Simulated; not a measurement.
# LiH: a jump into a vacancy on the Li sites, part 2 of 4

Aim: for LiH, estimate the barrier for vacancy migration on the Li sites.

DFT PBE, scalar-relativistic, plane waves, PAW. The steps go on from the part before.

## (4) The atom set half-way, relaxed in that symmetry

Contents of input.yaml:

```yaml
crystal:
  lattice:
    - [0.0, 4.006948338, -4.006948338]
    - [4.006948338, 4.006948338, 0.0]
    - [4.006948338, 0.0, -4.006948338]
  atoms:
    - { symbol: Li, position: [0.0, 0.25, 0.5] }
    - { symbol: Li, position: [0.5, 0.0, 0.5] }
    - { symbol: Li, position: [0.5, 0.5, 0.5] }
    - { symbol: Li, position: [0.0, 0.0, 1.0] }
    - { symbol: Li, position: [0.0, 0.5, 1.0] }
    - { symbol: Li, position: [0.5, 0.0, 1.0] }
    - { symbol: Li, position: [0.5, 0.5, 1.0] }
    - { symbol: H, position: [0.25, 0.75, 0.25] }
    - { symbol: H, position: [0.25, 0.25, 0.25] }
    - { symbol: H, position: [0.75, 0.75, 0.25] }
    - { symbol: H, position: [0.75, 0.25, 0.25] }
    - { symbol: H, position: [0.25, 0.75, 0.75] }
    - { symbol: H, position: [0.25, 0.25, 0.75] }
    - { symbol: H, position: [0.75, 0.75, 0.75] }
    - { symbol: H, position: [0.75, 0.25, 0.75] }
total_charge: -1
basis:
  ecutwfc: 420
kpoints:
  mp_grid: { grid: [4, 4, 4] }
hamiltonian:
  xc: pbe
scf:
  occupations: { method: gaussian, width: 0.05 }
output:
  forces: true
  stress: true
  eigenvalues: true
  write_density: true
  write_potential: true
  elf: true
  volumetric_format: npy
relax:
  adjacent_minimum: "off"
  f_tol: 0.02
  max_steps: 60
  escape_saddle: false
```

Started as:

```console
$ dft run input.yaml --threads 4 --pin off --max-ram 9216MiB --backend cpu --events-out ev --progress --plain --runs-dir out
```

The program printed:

```text
Warning: output.stress: scf.convergence.dr2_threshold = 1e-7 eV (the SCF's general default) is looser than the 1.5e-9 eV advised for a printed stress (1e-10 eV for each atom of the cell: 15). What an SCF threshold leaves in a stress goes as its square root, and in the free energy as the threshold itself, and one threshold admits the most on a small cell: of the crystals measured, under no hybrid functional and no lock of the moments, on runs that ended without the residual-converged pass, on stresses that held no estimate of that error, the worst erred by over 100 MPa in a component at 1e-7 eV an atom and by under 5 at 1e-10. Every solve of this run answers to scf.convergence.dr2_threshold, and the tensor of one is reported: a single SCF on the reported geometry and on this run's grids (its basis.xc_grid and basis.ecutrho_ratio typed), with scf.convergence.dr2_threshold at 1.5e-9 eV or tighter, prints it and tightens no other solve. Else set scf.convergence.dr2_threshold to 1.5e-9 eV or tighter. The threshold is an SCF's pass mark: one that does not reach it within its budget of iterations ends unconverged, or closes short of it on a stop that the run arms, and scf.convergence.dr2_threshold's page says what that costs each kind of run
Warning: RAYON_NUM_THREADS=4 ignored (pool sized by the plan → 4); use --threads N
Engine: dft, aarch64-unknown-linux-gnu
Pseudopotentials: kind: paw
Pseudopotential: Li, paw, valence charge 3, recommended cutoff 420 eV (normal), Li.paw
Pseudopotential: H, paw, valence charge 1, recommended cutoff 420 eV (normal), H.paw
Functional definition: PBE
  parameter kappa = 0.804
  parameter beta = 0.06672455060314922
  exchange = pbe_x(kappa = kappa, mu = beta*pi^2/3)
  correlation = pbe_c(beta = beta)
Crystal: 15 atoms, lattice volume = 128.668 Å³
Basis set: ecut = 420 eV, 2565 PW (Γ), exchange–correlation on 80×80×80 points (8 copies of the dense FFT grid, shifted against one another)
Bands: 30, of which v1, the nominal top of the filled ones, is band 15 counted from 1 (14 counted from 0)
Symmetry: 8 space group operations
Space group: Immm (ITA 71), of the structure as read, at distance tolerance 5.0e-5 Å
k-points: 18 of 64
Non-local potential: Li, projectors of the file, l = 0: 3, l = 1: 2, l = 2: 1
Non-local potential: H, projectors of the file, l = 0: 2, l = 1: 1
PAW form: soft (Blöchl's): semilocal exchange-correlation on the pseudo side does not see the compensation charge
PAW one-centre angular grid: Li, 110 points (default); XC on 64 Gauss nodes
PAW one-centre angular grid: H, 110 points (default); XC on 64 Gauss nodes
Initial density: superposition of atomic densities (neutral atoms scaled as one to the charged cell's electrons: chi_scale 0, normalization atom), corrected by the library's trained network
Initial wavefunctions: pseudopotential atomic-orbital guess
Functional: x = pbe(κ = 0.804, μ = 0.2195149727645171), c = pbe(β = 0.06672455060314922)
SCF iter   1: F=—  HF=-1561.980640 eV  |F-HF|=—  |Δ(HF+E_count)|=         —  Δρ=2.34e-2  dr2=4.98e-1  ethr=1.77e-3  ⟨swp⟩=6.4  Hψ=2821  notcnv=0  defer=28
preconditioner: auto → none  [insulator: Δε(μ)=2.957 eV  Ē_g=10.312 eV  σ=0.050 eV  W_gap=1.00  n_scr=14 (ndim 8)  ℏωp=13.1 eV  f_vac=0.000  D(μ)=0.00/eV (n_scr^D=0)  ε∞_Penn≈2.6]
SCF iter   2: F=—  HF=-1561.787745 eV  |F-HF|=—  |Δ(HF+E_count)|=   1.93e-1  Δρ=1.05e-2  dr2=7.98e-2  ethr=1.66e-3  ⟨swp⟩=2.0  Hψ=797  notcnv=0  defer=154
SCF iter   3: F=—  HF=-1561.766684 eV  |F-HF|=—  |Δ(HF+E_count)|=   2.11e-2  Δρ=1.61e-3  dr2=2.00e-3  ethr=2.66e-4  ⟨swp⟩=3.0  Hψ=769  notcnv=0  defer=155
SCF iter   4: F=—  HF=-1561.766789 eV  |F-HF|=—  |Δ(HF+E_count)|=   1.05e-4  Δρ=1.33e-4  dr2=2.59e-5  ethr=6.67e-6  ⟨swp⟩=2.7  Hψ=573  notcnv=0  defer=155
iter 5 did not close the SCF: its close was put off for the readings that it lacked (scf_convergence_deferred on its scf_iter line)
SCF iter   5: F=-1561.766801 eV  HF=-1561.766800 eV  |F-HF|=5.95e-7  |Δ(HF+E_count)|=   1.20e-5  Δρ=3.06e-5  dr2=1.14e-6  ethr=8.64e-8  ⟨swp⟩=2.2  Hψ=581  notcnv=0  defer=155
SCF iter   6: F=-1561.766801 eV  HF=-1561.766801 eV  |F-HF|=6.78e-8  |Δ(HF+E_count)|=   7.82e-7  Δρ=8.98e-6  dr2=8.52e-8  ethr=3.79e-9  ⟨swp⟩=11.8  Hψ=3388  notcnv=0
SCF 1 converged in 6 iterations: F = -1561.766801 eV  dr2 = 8.52e-8
relax step   1: F+E_penalty+E_count = -1561.76680134 eV  Δ(F+E_penalty+E_count) = +0.000e0 eV  max|allowed force component| = 1.548e0 eV/Å  Δτ_max = 0.0000 Å  (6 SCF iters, dr2 threshold 1.00e-5 eV, accepted)
Initial density: handed on by an earlier stage of this run
Initial wavefunctions: those handed on with the density
iter 1 solved again at ethr=1.01e-3 eV; its pass at ethr=3.10e-3 eV (dr2=3.04e-1 eV) is discarded
SCF iter   1: F=—  HF=-1562.493517 eV  |F-HF|=—  |Δ(HF+E_count)|=         —  Δρ=1.69e-2  dr2=3.08e-1  ethr=1.01e-3  ⟨swp⟩=1.0  Hψ=2373  notcnv=0  defer=68
preconditioner: auto → none  [insulator: Δε(μ)=3.029 eV  Ē_g=10.310 eV  σ=0.050 eV  W_gap=1.00  n_scr=14 (ndim 8)  ℏωp=13.1 eV  f_vac=0.000  D(μ)=0.00/eV (n_scr^D=0)  ε∞_Penn≈2.6]
SCF iter   2: F=—  HF=-1562.427391 eV  |F-HF|=—  |Δ(HF+E_count)|=   6.61e-2  Δρ=6.62e-3  dr2=2.08e-2  ethr=1.01e-3  ⟨swp⟩=2.0  Hψ=625  notcnv=0  defer=68
SCF iter   3: F=—  HF=-1562.433065 eV  |F-HF|=—  |Δ(HF+E_count)|=   5.67e-3  Δρ=2.26e-3  dr2=2.04e-3  ethr=6.92e-5  ⟨swp⟩=1.1  Hψ=526  notcnv=0  defer=141
SCF iter   4: F=—  HF=-1562.434330 eV  |F-HF|=—  |Δ(HF+E_count)|=   1.26e-3  Δρ=1.87e-4  dr2=1.79e-5  ethr=6.80e-6  ⟨swp⟩=1.9  Hψ=660  notcnv=0  defer=149
SCF iter   5: F=-1562.434342 eV  HF=-1562.434342 eV  |F-HF|=2.46e-8  |Δ(HF+E_count)|=   1.28e-5  Δρ=2.27e-5  dr2=5.73e-7  ethr=5.98e-8  ⟨swp⟩=13.0  Hψ=3674  notcnv=0
SCF 2 converged in 5 iterations: F = -1562.434342 eV  dr2 = 5.73e-7
relax step   2: F+E_penalty+E_count = -1562.43434241 eV  Δ(F+E_penalty+E_count) = -6.675e-1 eV  max|allowed force component| = 6.478e-1 eV/Å  Δτ_max = 0.1958 Å  (5 SCF iters, dr2 threshold 1.00e-4 eV, accepted)
iter 1 solved again at ethr=5.96e-4 eV; its pass at ethr=3.10e-3 eV (dr2=1.79e-1 eV) is discarded
SCF iter   1: F=—  HF=-1562.667765 eV  |F-HF|=—  |Δ(HF+E_count)|=         —  Δρ=1.23e-2  dr2=1.80e-1  ethr=5.96e-4  ⟨swp⟩=1.0  Hψ=2183  notcnv=0  defer=149
preconditioner: auto → none  [insulator: Δε(μ)=2.848 eV  Ē_g=10.256 eV  σ=0.050 eV  W_gap=1.00  n_scr=14 (ndim 8)  ℏωp=13.1 eV  f_vac=0.000  D(μ)=0.00/eV (n_scr^D=0)  ε∞_Penn≈2.6]
SCF iter   2: F=—  HF=-1562.621257 eV  |F-HF|=—  |Δ(HF+E_count)|=   4.65e-2  Δρ=5.04e-3  dr2=1.53e-2  ethr=5.96e-4  ⟨swp⟩=2.1  Hψ=600  notcnv=0  defer=149
SCF iter   3: F=—  HF=-1562.621113 eV  |F-HF|=—  |Δ(HF+E_count)|=   1.45e-4  Δρ=1.29e-3  dr2=7.43e-4  ethr=5.10e-5  ⟨swp⟩=1.8  Hψ=496  notcnv=0  defer=149
SCF iter   4: F=—  HF=-1562.621340 eV  |F-HF|=—  |Δ(HF+E_count)|=   2.28e-4  Δρ=1.06e-4  dr2=7.56e-6  ethr=2.48e-6  ⟨swp⟩=1.3  Hψ=488  notcnv=0  defer=149
SCF iter   5: F=-1562.621342 eV  HF=-1562.621342 eV  |F-HF|=1.07e-7  |Δ(HF+E_count)|=   1.94e-6  Δρ=2.37e-5  dr2=3.95e-7  ethr=2.52e-8  ⟨swp⟩=12.4  Hψ=3323  notcnv=0
SCF 3 converged in 5 iterations: F = -1562.621342 eV  dr2 = 3.95e-7
relax step   3: F+E_penalty+E_count = -1562.62134242 eV  Δ(F+E_penalty+E_count) = -1.870e-1 eV  max|allowed force component| = 8.133e-2 eV/Å  Δτ_max = 0.1103 Å  (5 SCF iters, dr2 threshold 2.62e-5 eV, accepted)
SCF iter   1: F=—  HF=-1562.633317 eV  |F-HF|=—  |Δ(HF+E_count)|=         —  Δρ=2.92e-3  dr2=8.39e-3  ethr=3.80e-4  ⟨swp⟩=3.1  Hψ=1215  notcnv=0  defer=144
preconditioner: auto → none  [insulator: Δε(μ)=2.833 eV  Ē_g=10.252 eV  σ=0.050 eV  W_gap=1.00  n_scr=14 (ndim 8)  ℏωp=13.1 eV  f_vac=0.000  D(μ)=0.00/eV (n_scr^D=0)  ε∞_Penn≈2.6]
SCF iter   2: F=—  HF=-1562.631704 eV  |F-HF|=—  |Δ(HF+E_count)|=   1.61e-3  Δρ=1.27e-3  dr2=6.89e-4  ethr=2.80e-5  ⟨swp⟩=1.1  Hψ=690  notcnv=0  defer=147
SCF iter   3: F=—  HF=-1562.631868 eV  |F-HF|=—  |Δ(HF+E_count)|=   1.64e-4  Δρ=3.55e-4  dr2=4.02e-5  ethr=2.30e-6  ⟨swp⟩=1.4  Hψ=449  notcnv=0  defer=147
SCF iter   4: F=—  HF=-1562.631927 eV  |F-HF|=—  |Δ(HF+E_count)|=   5.85e-5  Δρ=2.61e-5  dr2=4.89e-7  ethr=1.34e-7  ⟨swp⟩=1.9  Hψ=566  notcnv=0  defer=147
SCF iter   5: F=-1562.631927 eV  HF=-1562.631927 eV  |F-HF|=7.46e-9  |Δ(HF+E_count)|=   1.66e-7  Δρ=4.36e-6  dr2=1.73e-8  ethr=1.38e-9  ⟨swp⟩=11.8  Hψ=2977  notcnv=0
SCF 4 converged in 5 iterations: F = -1562.631927 eV  dr2 = 1.73e-8
relax step   4: F+E_penalty+E_count = -1562.63192710 eV  Δ(F+E_penalty+E_count) = -1.058e-2 eV  max|allowed force component| = 2.262e-2 eV/Å  Δτ_max = 0.0352 Å  (5 SCF iters, dr2 threshold 4.13e-7 eV, accepted)
SCF iter   1: F=—  HF=-1562.632304 eV  |F-HF|=—  |Δ(HF+E_count)|=         —  Δρ=5.67e-4  dr2=3.06e-4  ethr=9.57e-6  ⟨swp⟩=2.0  Hψ=1074  notcnv=0  defer=145
preconditioner: auto → none  [insulator: Δε(μ)=2.838 eV  Ē_g=10.249 eV  σ=0.050 eV  W_gap=1.00  n_scr=14 (ndim 8)  ℏωp=13.1 eV  f_vac=0.000  D(μ)=0.00/eV (n_scr^D=0)  ε∞_Penn≈2.6]
SCF iter   2: F=—  HF=-1562.632249 eV  |F-HF|=—  |Δ(HF+E_count)|=   5.52e-5  Δρ=2.52e-4  dr2=4.29e-5  ethr=1.02e-6  ⟨swp⟩=1.0  Hψ=684  notcnv=0  defer=145
SCF iter   3: F=—  HF=-1562.632279 eV  |F-HF|=—  |Δ(HF+E_count)|=   2.96e-5  Δρ=4.18e-5  dr2=8.92e-7  ethr=1.43e-7  ⟨swp⟩=1.0  Hψ=393  notcnv=0  defer=145
SCF iter   4: F=-1562.632279 eV  HF=-1562.632279 eV  |F-HF|=7.00e-9  |Δ(HF+E_count)|=   2.28e-7  Δρ=6.13e-6  dr2=2.19e-8  ethr=3.33e-10  ⟨swp⟩=10.9  Hψ=2697  notcnv=0
SCF 5 converged in 4 iterations: F = -1562.632279 eV  dr2 = 2.19e-8
relax step   5: F+E_penalty+E_count = -1562.63227879 eV  Δ(F+E_penalty+E_count) = -3.517e-4 eV  max|allowed force component| = 4.062e-3 eV/Å  Δτ_max = 0.0058 Å  (4 SCF iters, accepted)
SCF converged after 4 iterations
Free energy (F): -1562.632279 eV
Harris-Foulkes:  -1562.632279 eV  (|F-HF|=7.00e-9)
Internal energy: -1562.632279 eV  (E = F + TS)
E sigma→0 (E₀):  -1562.632279 eV
Fermi energy:    1.739105 eV
--- Per-component energies (eV) ---
  E_band       = -651.534804
  E_kinetic    = 274.150643
  E_local      = -952.063433  (includes V_loc(G=0)·N_el)
  E_nonlocal   = -219.880557
  E_hartree    = 272.127889
  E_xc         = -157.722117
  E_vxc        = -203.685450  (∫ρ·V_xc dr)
  E_paw        = -151.575088  (= ΣΔE_a)
  E_vpaw       = -94.301985  (= ΣTr[D̂ρ^β])
  E_aug_tail   = -0.009462  (compensation charges beyond the density's cutoff)
  E_ewald      = -627.660155
  E_smearing   = -0.000000  (= −TS)
  E_closure    = 0.000000  (closes the sum)
  E_deformation_potential = -10.841801  (in the stress; not in F)
  Σ components = -1562.632279   (vs F -1562.632279, Δ=0.00e0)
--- Forces (eV/Å), atoms counted from 1 ---
  atom   1  Li     0.00000000     0.00000000     0.00000000
  atom   2  Li    -0.00024154     0.00024154     0.00056762
  atom   3  Li     0.00024154    -0.00024154    -0.00056762
  atom   4  Li     0.00024154    -0.00024154     0.00056762
  atom   5  Li    -0.00024154     0.00024154    -0.00056762
  atom   6  Li    -0.00010113    -0.00010113     0.00000000
  atom   7  Li     0.00010113     0.00010113     0.00000000
  atom   8  H     -0.00251246     0.00251246     0.00000000
  atom   9  H     -0.00406156     0.00406156     0.00000000
  atom  10  H     -0.00008646    -0.00008646    -0.00278550
  atom  11  H      0.00008646     0.00008646    -0.00278550
  atom  12  H      0.00008646     0.00008646     0.00278550
  atom  13  H     -0.00008646    -0.00008646     0.00278550
  atom  14  H      0.00251246    -0.00251246     0.00000000
  atom  15  H      0.00406156    -0.00406156     0.00000000
  max |Σ_I F_I| component: 1.73e-18 eV/Å
--- Stress (GPa, compression-positive) ---
       -6.518464      -2.702969       0.000000
       -2.702969      -6.518464       0.000000
       -0.000000       0.000000      -8.963884
  P = ⅓ Tr σ = -7.3336 GPa (-73.336 kbar)
--- Band table (eV; the first three rows and the last of 18) ---
  k-point 0: bands = ["-44.5570", "-44.3967", "-44.3825", "-44.3778", "-44.3657", "-43.8265", "-43.8109", "-5.2146", "-2.4229", "-2.2683", "-2.1422", "-2.1011", "0.0588", "0.1103", "0.3199", "3.1584", "3.7924", "4.1264", "4.2799", "4.9408", "5.2769", "5.4370", "11.1015", "11.2097", "11.2406", "11.7980", "12.0414", "12.3000", "12.8075", "13.3767"]
  k-point 1: bands = ["-44.5569", "-44.3946", "-44.3838", "-44.3767", "-44.3675", "-43.8267", "-43.8109", "-4.9382", "-2.9825", "-2.2571", "-2.0862", "-1.8225", "-0.5824", "-0.5168", "0.1028", "4.0248", "4.5818", "4.8241", "5.0795", "5.2733", "5.6781", "6.6417", "9.2863", "9.8401", "10.3258", "11.5948", "11.6098", "11.6424", "12.0219", "12.6042"]
  k-point 2: bands = ["-44.5567", "-44.3893", "-44.3891", "-44.3728", "-44.3715", "-43.8269", "-43.8109", "-4.2837", "-3.9538", "-2.1591", "-1.6502", "-1.3943", "-1.3511", "-1.2260", "-0.1526", "5.0489", "5.0961", "5.2261", "5.5139", "6.6621", "6.8588", "8.5024", "8.5176", "8.8713", "9.4371", "9.8210", "9.8573", "10.3326", "10.8808", "12.1310"]
  k-point 17: bands = ["-44.5566", "-44.3965", "-44.3822", "-44.3785", "-44.3651", "-43.8273", "-43.8109", "-3.7190", "-3.5989", "-2.5899", "-2.5452", "-2.1707", "-2.1084", "0.1150", "0.1551", "5.1481", "5.5223", "6.7436", "7.1992", "7.2627", "7.2674", "7.8331", "7.9629", "8.0721", "8.4051", "8.7299", "8.9638", "10.2573", "10.9359", "11.5545"]
--- Relaxed structure (5 steps of the walk, 5 accepted, 0 SCFs on fresh bases) ---
  F+E_penalty+E_count = -1562.63227879 eV   max|allowed force component| = 4.062e-3 eV/Å
  atoms:
    - { symbol: Li, position: [0.0, 0.25, 0.5] }
    - { symbol: Li, position: [0.5388163208441836, -0.02341444729015063, 0.5080125737361174] }
    - { symbol: Li, position: [0.46118367915581626, 0.5234144472901507, 0.4919874262638826] }
    - { symbol: Li, position: [0.008012573736117301, -0.02341444729015041, 1.0388163208441838] }
    - { symbol: Li, position: [-0.008012573736117412, 0.5234144472901503, 0.9611836791558163] }
    - { symbol: Li, position: [0.5, -0.0030642381633162463, 1.0] }
    - { symbol: Li, position: [0.5, 0.5030642381633161, 1.0] }
    - { symbol: H, position: [0.2742152775482018, 0.75, 0.2257847224517982] }
    - { symbol: H, position: [0.294525569219378, 0.25, 0.205474430780622] }
    - { symbol: H, position: [0.7550739270418767, 0.7316336306009341, 0.2550739270418767] }
    - { symbol: H, position: [0.7550739270418767, 0.2582185153153125, 0.25507392704187676] }
    - { symbol: H, position: [0.24492607295812335, 0.7683663693990659, 0.7449260729581233] }
    - { symbol: H, position: [0.24492607295812335, 0.24178148468468746, 0.7449260729581233] }
    - { symbol: H, position: [0.7257847224517981, 0.75, 0.7742152775482019] }
    - { symbol: H, position: [0.705474430780622, 0.25, 0.794525569219378] }
```

Wall time 5.9 s (4 threads of Arm Neoverse V1, shared host); peak memory 0.44 GiB.

Relaxation path:

```csv
step,E - E(step 1) (eV/cell),largest force component (eV/Å)
1,0.0000,1.5481
2,-0.6675,0.6478
3,-0.8545,0.0813
4,-0.8651,0.0226
5,-0.8655,0.0041
```

Step 1 is the start.

Axes a, b and c in the maps are those of this run's conventional cell (a, b, c = 5.667, 5.667, 8.014 Å).

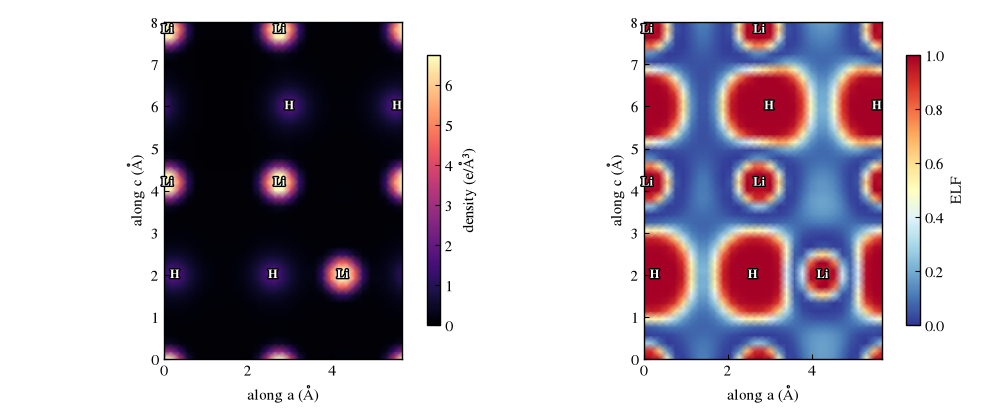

Density (left) and ELF (right) in a lattice plane of the grid's cell (edges 5.67 and 8.01 Å, at 0.000 of the third edge), which holds Li and H. Only atoms in the plane are labelled; the density scale stops at 6.75 e/Å³. Both are smooth fields of the valence electrons: close to the nuclei they are not physical.

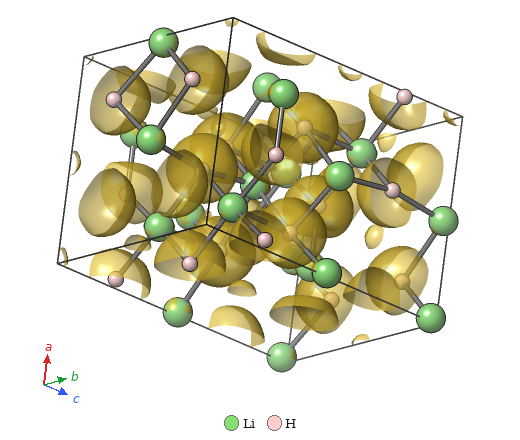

Surface of ELF = 0.85, drawn in one cell.

Maxima of ELF outside the ion cores: 1.00 at H.

## (5) Variant: ecutrho_ratio 6, mp_grid.grid [6, 6, 6], scf.algorithm density_mixing

Contents of input.yaml:

```yaml
crystal:
  lattice:
    - [0.0, 4.006948338, -4.006948338]
    - [4.006948338, 4.006948338, 0.0]
    - [4.006948338, 0.0, -4.006948338]
  atoms:
    - { symbol: Li, position: [0.0, 0.25, 0.5] }
    - { symbol: Li, position: [0.5388163208, -0.0234144473, 0.5080125737] }
    - { symbol: Li, position: [0.4611836792, 0.5234144473, 0.4919874263] }
    - { symbol: Li, position: [0.0080125737, -0.0234144473, 1.0388163208] }
    - { symbol: Li, position: [-0.0080125737, 0.5234144473, 0.9611836792] }
    - { symbol: Li, position: [0.5, -0.0030642382, 1.0] }
    - { symbol: Li, position: [0.5, 0.5030642382, 1.0] }
    - { symbol: H, position: [0.2742152775, 0.75, 0.2257847225] }
    - { symbol: H, position: [0.2945255692, 0.25, 0.2054744308] }
    - { symbol: H, position: [0.755073927, 0.7316336306, 0.255073927] }
    - { symbol: H, position: [0.755073927, 0.2582185153, 0.255073927] }
    - { symbol: H, position: [0.244926073, 0.7683663694, 0.744926073] }
    - { symbol: H, position: [0.244926073, 0.2417814847, 0.744926073] }
    - { symbol: H, position: [0.7257847225, 0.75, 0.7742152775] }
    - { symbol: H, position: [0.7054744308, 0.25, 0.7945255692] }
total_charge: -1
basis:
  ecutwfc: 420
  ecutrho_ratio: 6
kpoints:
  mp_grid: { grid: [6, 6, 6] }
hamiltonian:
  xc: pbe
scf:
  occupations: { method: gaussian, width: 0.05 }
  algorithm: density_mixing
output:
  forces: true
  eigenvalues: true
  stress: true
```

Started as:

```console
$ dft run input.yaml --threads 4 --pin off --max-ram 9216MiB --backend cpu --events-out ev --progress --plain --runs-dir out
```

The program printed, cut to the lines that bear on the results:

```text
Warning: RAYON_NUM_THREADS=4 ignored (pool sized by the plan → 4); use --threads N
[...]
[... 4 set-up lines as earlier in the session ...]
[...]
Crystal: 15 atoms, lattice volume = 128.668 Å³
[...]
  atom   5  Li    -0.00024460     0.00024460    -0.00068998
  atom   6  Li    -0.00007925    -0.00007925     0.00000000
  atom   7  Li     0.00007925     0.00007925     0.00000000
  atom   8  H     -0.00246783     0.00246783     0.00000000
[...]
--- Stress (GPa, compression-positive) ---
       -6.520106      -2.702582       0.000000
       -2.702582      -6.520106       0.000000
        0.000000       0.000000      -8.965795
  P = ⅓ Tr σ = -7.3353 GPa (-73.353 kbar)
--- Band table (eV; the first three rows and the last of 46) ---
[... band rows left out ...]
[...]
```

Wall time 2.9 s (4 threads of Arm Neoverse V1, shared host); peak memory 0.5 GiB.

| run | ending | energy change | pressure (GPa) | gap (eV) | force (eV/Å) | cycles | time |
| --- | --- | --- | --- | --- | --- | --- | --- |
| step 4 | converged | 0 | -7.3 | 2.84 | 0.01 | - | 5.9 s |
| variant | converged | 0.0 meV/atom | -7.3 | 2.84 | 0.01 | 6 | 2.9 s |

Changing the numerical grids, k-point mesh and solver hardly moves the energy: 0.0 meV/atom.

(Part 2 of 4 ends here.)
